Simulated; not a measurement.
# B₂H₂ (triplet): B3LYP, wB97M-V, B2PLYP over a scan of the scale of all distances, cc-pVDZ, part 3 of 3

Gaussian basis; cc-pVDZ, all electrons in the functionals, frozen cores in the correlation of double hybrids and RPA.

### Step 21. B2PLYP, 1.323

in.yaml

```yaml
crystal:
  periodic: [false, false, false]
  atoms:
    - {symbol: B, position_ang: [0.000000, 0.000000, 0.893856]}
    - {symbol: B, position_ang: [0.000000, 0.000000, -1.203208]}
    - {symbol: H, position_ang: [0.000000, 1.386329, 1.659029]}
    - {symbol: H, position_ang: [0.000000, -1.386329, 1.659029]}
basis:
  gaussian: {orbitals: cc-pVDZ}
magnetization: {spin_polarized: true, initial_magnetization: 2}
hamiltonian: {xc: {name: B2PLYP}}
correlation: {electrons: outside_noble_gas}
```

Started as:

```sh
> dft run in.yaml --threads 1 --pin off --events-out ev --progress --plain --max-ram 2393MiB
```

What it wrote, cut to the lines that bear on the results:

```text
Functional definition: B2PLYP
  name "B2PLYP"
  cite "Grimme, J. Chem. Phys. 124, 034108 (2006) doi:10.1063/1.2148954"
  cite "Becke, Phys. Rev. A 38, 3098 (1988) doi:10.1103/PhysRevA.38.3098"
  cite "Lee, Yang & Parr, Phys. Rev. B 37, 785 (1988) doi:10.1103/PhysRevB.37.785"
[...]
354 factors; integrals over basis functions are off by at most 1.3e-3 eV
[...]
mean field -1373.70379410 eV, -50.4826833032 hartree, gradient 9.7e-6 eV, S^2 2.009941; 2 other end points of the search recorded, 0 dependent functions left out
2 core orbitals not correlated: weight in the atoms' cores, before any rotation towards them, 1.000 or more for the frozen orbitals, at most 0.000 for the correlated occupied ones
reference -1373.70392766 eV, -50.4826882115 hartree; 5, 3 occupied and 31, 33 virtual orbitals, 354 factors
second order -4.76590097 eV of doubles, -0.00000000 eV of singles
Total energy: -1374.99072092 eV, -50.5299769917 hartree
```

Wall time 1 s (1 thread of Arm Neoverse V1, shared host).

From the report: ⟨S²⟩ of the determinant 2.010 (pure triplet: 2.00).

From 1.000: +321.0 kJ/mol.

### Step 22. B2PLYP, 1.496

in.yaml

```yaml
crystal:
  periodic: [false, false, false]
  atoms:
    - {symbol: B, position_ang: [0.000000, 0.000000, 1.010739]}
    - {symbol: B, position_ang: [0.000000, 0.000000, -1.360543]}
    - {symbol: H, position_ang: [0.000000, 1.567611, 1.875969]}
    - {symbol: H, position_ang: [0.000000, -1.567611, 1.875969]}
basis:
  gaussian: {orbitals: cc-pVDZ}
magnetization: {spin_polarized: true, initial_magnetization: 2}
hamiltonian: {xc: {name: B2PLYP}}
correlation: {electrons: outside_noble_gas}
```

Same command.

What it wrote, cut to the lines that bear on the results:

```text
Functional definition: B2PLYP
  name "B2PLYP"
  cite "Grimme, J. Chem. Phys. 124, 034108 (2006) doi:10.1063/1.2148954"
  cite "Becke, Phys. Rev. A 38, 3098 (1988) doi:10.1103/PhysRevA.38.3098"
  cite "Lee, Yang & Parr, Phys. Rev. B 37, 785 (1988) doi:10.1103/PhysRevB.37.785"
[...]
357 factors; integrals over basis functions are off by at most 1.5e-3 eV
[...]
mean field -1371.12738792 eV, -50.3880021225 hartree, gradient 3.4e-6 eV, S^2 2.038377; 6 other end points of the search recorded, 0 dependent functions left out
2 core orbitals not correlated: weight in the atoms' cores, before any rotation towards them, 1.000 or more for the frozen orbitals, at most 0.000 for the correlated occupied ones
reference -1371.12753159 eV, -50.3880074022 hartree; 5, 3 occupied and 31, 33 virtual orbitals, 357 factors
second order -4.86682893 eV of doubles, -0.00000000 eV of singles
Total energy: -1372.44157540 eV, -50.4362976216 hartree
```

Run time: 1.4 s. Hardware: 1 thread of Arm Neoverse V1, shared host.

From the report: ⟨S²⟩ of the determinant 2.038 (pure triplet: 2.00).

From 1.000: +566.9 kJ/mol.

### Step 23. B2PLYP, 1.747

in.yaml

```yaml
crystal:
  periodic: [false, false, false]
  atoms:
    - {symbol: B, position_ang: [0.000000, 0.000000, 1.180322]}
    - {symbol: B, position_ang: [0.000000, 0.000000, -1.588816]}
    - {symbol: H, position_ang: [0.000000, 1.830625, 2.190720]}
    - {symbol: H, position_ang: [0.000000, -1.830625, 2.190720]}
basis:
  gaussian: {orbitals: cc-pVDZ}
magnetization: {spin_polarized: true, initial_magnetization: 2}
hamiltonian: {xc: {name: B2PLYP}}
correlation: {electrons: outside_noble_gas}
```

Same command.

What it wrote, cut to the lines that bear on the results:

```text
Functional definition: B2PLYP
  name "B2PLYP"
  cite "Grimme, J. Chem. Phys. 124, 034108 (2006) doi:10.1063/1.2148954"
  cite "Becke, Phys. Rev. A 38, 3098 (1988) doi:10.1103/PhysRevA.38.3098"
  cite "Lee, Yang & Parr, Phys. Rev. B 37, 785 (1988) doi:10.1103/PhysRevB.37.785"
[...]
354 factors; integrals over basis functions are off by at most 1.4e-3 eV
[...]
mean field -1368.68551599 eV, -50.2982649844 hartree, gradient 6.8e-6 eV, S^2 2.270863; 6 other end points of the search recorded, 0 dependent functions left out
2 core orbitals not correlated: weight in the atoms' cores, before any rotation towards them, 1.000 or more for the frozen orbitals, at most 0.000 for the correlated occupied ones
reference -1368.68567900 eV, -50.2982709749 hartree; 5, 3 occupied and 31, 33 virtual orbitals, 354 factors
second order -3.94730442 eV of doubles, -0.00000000 eV of singles
Total energy: -1369.75145120 eV, -50.3374373807 hartree
```

Run time: 2 s. Hardware: 1 thread of Arm Neoverse V1, shared host.

From the report: ⟨S²⟩ of the determinant 2.271 (pure triplet: 2.00).

From 1.000: +826.5 kJ/mol.

### Step 24. B2PLYP, 2.023

in.yaml

```yaml
crystal:
  periodic: [false, false, false]
  atoms:
    - {symbol: B, position_ang: [0.000000, 0.000000, 1.366795]}
    - {symbol: B, position_ang: [0.000000, 0.000000, -1.839825]}
    - {symbol: H, position_ang: [0.000000, 2.119837, 2.536822]}
    - {symbol: H, position_ang: [0.000000, -2.119837, 2.536822]}
basis:
  gaussian: {orbitals: cc-pVDZ}
magnetization: {spin_polarized: true, initial_magnetization: 2}
hamiltonian: {xc: {name: B2PLYP}}
correlation: {electrons: outside_noble_gas}
```

Same command.

What it wrote, cut to the lines that bear on the results:

```text
Functional definition: B2PLYP
  name "B2PLYP"
  cite "Grimme, J. Chem. Phys. 124, 034108 (2006) doi:10.1063/1.2148954"
  cite "Becke, Phys. Rev. A 38, 3098 (1988) doi:10.1103/PhysRevA.38.3098"
  cite "Lee, Yang & Parr, Phys. Rev. B 37, 785 (1988) doi:10.1103/PhysRevB.37.785"
[...]
350 factors; integrals over basis functions are off by at most 1.3e-3 eV
[...]
mean field -1367.63306195 eV, -50.2595880118 hartree, gradient 6.1e-6 eV, S^2 2.523245; 12 other end points of the search recorded, 0 dependent functions left out
2 core orbitals not correlated: weight in the atoms' cores, before any rotation towards them, 1.000 or more for the frozen orbitals, at most 0.000 for the correlated occupied ones
reference -1367.63323855 eV, -50.2595945018 hartree; 5, 3 occupied and 31, 33 virtual orbitals, 350 factors
second order -3.27897000 eV of doubles, -0.00000000 eV of singles
Total energy: -1368.51856045 eV, -50.2921294815 hartree
```

Wall time 8.5 s (1 thread of Arm Neoverse V1, shared host).

From the report: ⟨S²⟩ of the determinant 2.523 (pure triplet: 2.00). The determinant is far from a pure spin state, so its energy mixes those of several spin states (harmless only where they are near-degenerate, as at dissociation).

From 1.000: +945.5 kJ/mol.

### Step 25. B2PLYP, 2.375

in.yaml

```yaml
crystal:
  periodic: [false, false, false]
  atoms:
    - {symbol: B, position_ang: [0.000000, 0.000000, 1.604616]}
    - {symbol: B, position_ang: [0.000000, 0.000000, -2.159953]}
    - {symbol: H, position_ang: [0.000000, 2.488686, 2.978226]}
    - {symbol: H, position_ang: [0.000000, -2.488686, 2.978226]}
basis:
  gaussian: {orbitals: cc-pVDZ}
magnetization: {spin_polarized: true, initial_magnetization: 2}
hamiltonian: {xc: {name: B2PLYP}}
correlation: {electrons: outside_noble_gas}
```

The command is unchanged.

What it wrote, cut to the lines that bear on the results:

```text
Functional definition: B2PLYP
  name "B2PLYP"
  cite "Grimme, J. Chem. Phys. 124, 034108 (2006) doi:10.1063/1.2148954"
  cite "Becke, Phys. Rev. A 38, 3098 (1988) doi:10.1103/PhysRevA.38.3098"
  cite "Lee, Yang & Parr, Phys. Rev. B 37, 785 (1988) doi:10.1103/PhysRevB.37.785"
[...]
352 factors; integrals over basis functions are off by at most 4.1e-4 eV
[...]
mean field -1367.17393243 eV, -50.2427153129 hartree, gradient 8.7e-7 eV, S^2 2.797736; 17 other end points of the search recorded, 0 dependent functions left out
2 core orbitals not correlated: weight in the atoms' cores, before any rotation towards them, 1.000 or more for the frozen orbitals, at most 0.000 for the correlated occupied ones
reference -1367.17412429 eV, -50.2427223639 hartree; 5, 3 occupied and 31, 33 virtual orbitals, 352 factors
second order -2.87136779 eV of doubles, -0.00000000 eV of singles
Total energy: -1367.94939360 eV, -50.2712129852 hartree
```

It took 12 s on 1 thread of Arm Neoverse V1, shared host.

From the report: ⟨S²⟩ of the determinant 2.798 (pure triplet: 2.00). The determinant is far from a pure spin state, so its energy mixes those of several spin states (harmless only where they are near-degenerate, as at dissociation).

From 1.000: +1000.4 kJ/mol.

### Step 26. The comparison

The yardstick is UCCSDT(Q), where the cluster series has nearly closed. It comes from earlier runs at the same points. Energies in kJ/mol, counted from 1.000; blanks weren't run or aren't comparable.

```csv
level,0.875,1.000,1.100,1.323,1.496,1.747,2.023,2.375
UCCSDT(Q),171.1,0.0,29.1,,,,,
B3LYP,147.4,0.0,40.2,313.9,548.9,800.7,934.3,1004.7
wB97M-V,144.5,0.0,43.0,325.2,569.0,827.4,952.5,1018.4
B2PLYP,151.5,0.0,40.2,321.0,566.9,826.5,945.5,1000.4
```

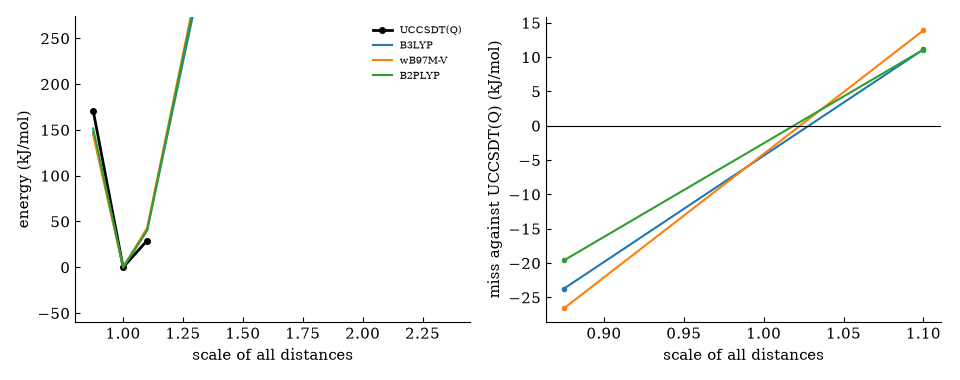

Left: the curves (the axis may cut off levels that run far away). Right: misses against UCCSDT(Q), in the same colours.

Largest miss and mean time a point (UCCSDT(Q) took 21 s a point; shared hosts):

```csv
level,largest miss (kJ/mol),where,time a point
B3LYP,-23.7,0.875,2.1 s
wB97M-V,-26.6,0.875,8.7 s
B2PLYP,-19.6,0.875,3.4 s
```

### Step 27. Summary of results

What follows sums up all 3 parts.

| quantity | value |
| --- | --- |
| span of the UCCSDT(Q) curve (points where it is known) | 171.1 kJ/mol |
| largest miss, B3LYP | -23.7 kJ/mol (0.875) |
| largest miss, wB97M-V | -26.6 kJ/mol (0.875) |
| largest miss, B2PLYP | -19.6 kJ/mol (0.875) |

In words: Misses are known at 2 of 7 points at best, and only functionals with that many are ranked. Of the functionals, B2PLYP keep the smallest largest miss at the points compared (at most 19.6 kJ/mol) and wB97M-V strays most (26.6 kJ/mol, at 0.875). B3LYP, wB97M-V, B2PLYP clearly break the spin symmetry at some points (⟨S²⟩ up to 0.80 above the pure value), so energy there is bought with a mixed spin. Functionals and the yardstick converge differently with the basis, so part of each miss in cc-pVDZ is the basis.
